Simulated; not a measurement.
# Where PbTe has its plasmon

PbTe, cubic, space group Fm3̄m (No. 225), with a = 6.462 Å. The response was computed with PBE, from independent transitions between the bands, on a mesh of 8 × 8 × 8 k-points, with Gaussian lines of 0.25 eV full width, widened afterwards by a Gaussian of 0.60 eV.

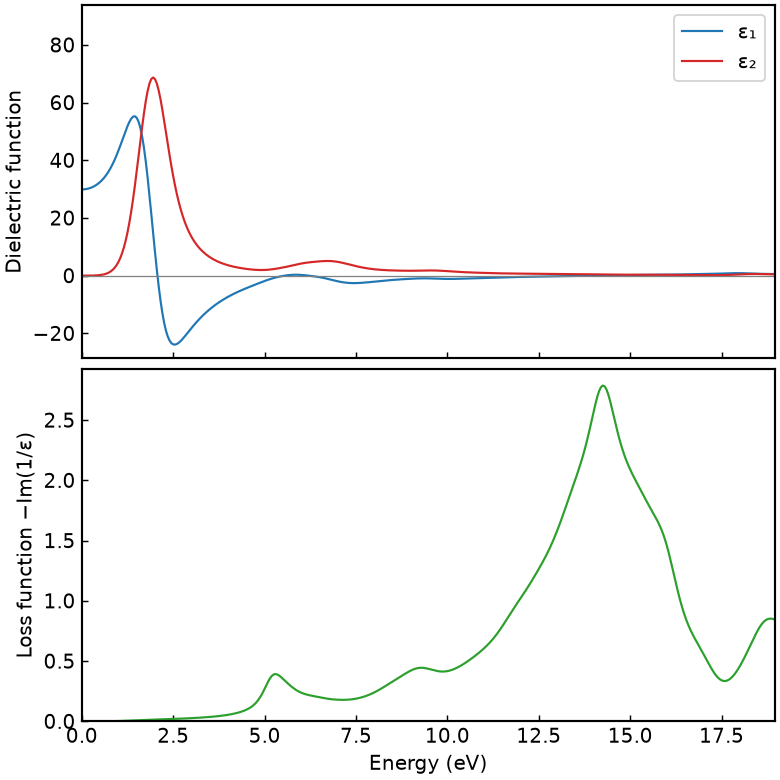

Of all losses up to 19 eV, where the spectrum ends, a fast electron suffers those of about 14.2 eV most readily: there the loss function peaks. At the peak ε₁ is 0.05 and ε₂ 0.35.

All this is for vanishing momentum transfer. Local fields are left out. Spin–orbit coupling, sizeable for Pb and Te, isn't included.

Measured cost: 18 s on 4 threads of AMD EPYC 9R14 (Zen 4), shared host (SCF and optical response, PBE, TePb, 2 atoms, k-mesh 6×6×6, cutoff 420 eV, dense mesh 8×8×8).
